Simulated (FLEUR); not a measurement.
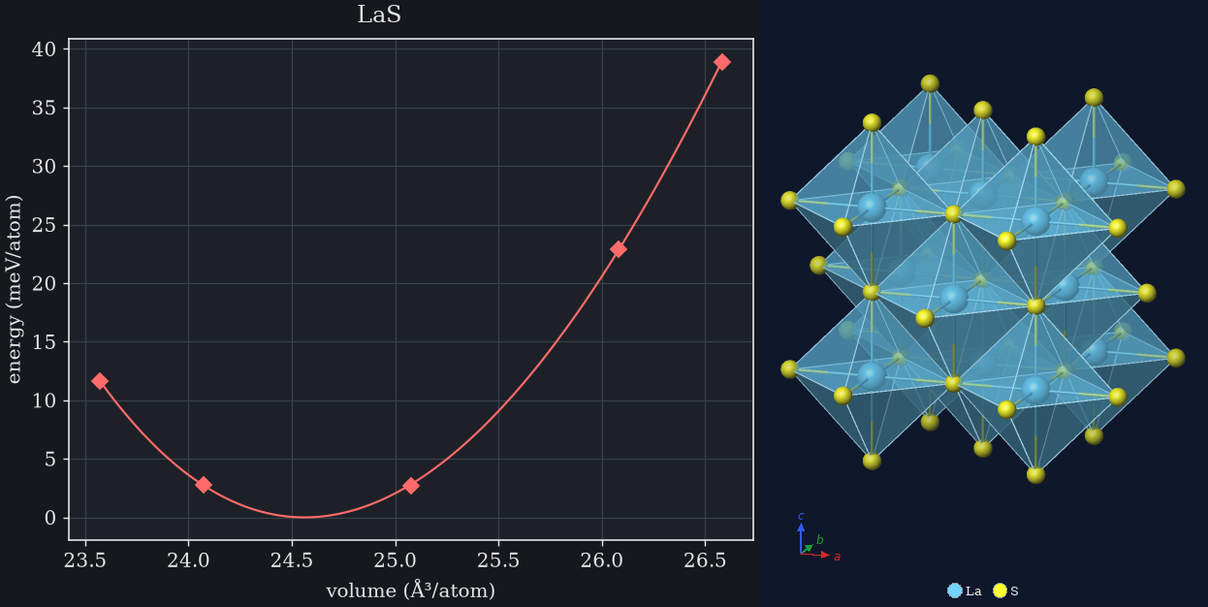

The figure shows the energy against volume for LaS, space group Fm-3m (No. 225). The conventional cell is drawn beside the plot.

Structure:
```xyz
2
Lattice="0.0000 2.9270 2.9270 2.9270 0.0000 2.9270 2.9270 2.9270 0.0000" Properties=species:S:1:pos:R:3 pbc="T T T"
La    0.0000    0.0000    0.0000
S     2.9270    2.9270    2.9270
```

Method: all-electron LAPW DFT, no spin polarisation; energies at scaled volumes of the given cell, shape and fractions fixed, counted from the fit's minimum, third-order Birch-Murnaghan fit (FLEUR MaX-R8.1 (later development tree)). Level: AM05.

| setting | value |
| --- | --- |
| k mesh | 8×8×8 |
| occupations | Fermi–Dirac |
| smearing width | 0.05 eV |
| potentials | all electron |
| program settings | basis FLAPW, kmax 4.6 1/bohr |

**How stiff is the solid, and where is its volume at rest?**

A third-order Birch–Murnaghan fit gives V0 = 24.56 Å³/atom, B0 = 86.8 GPa and B′ = 4.5.
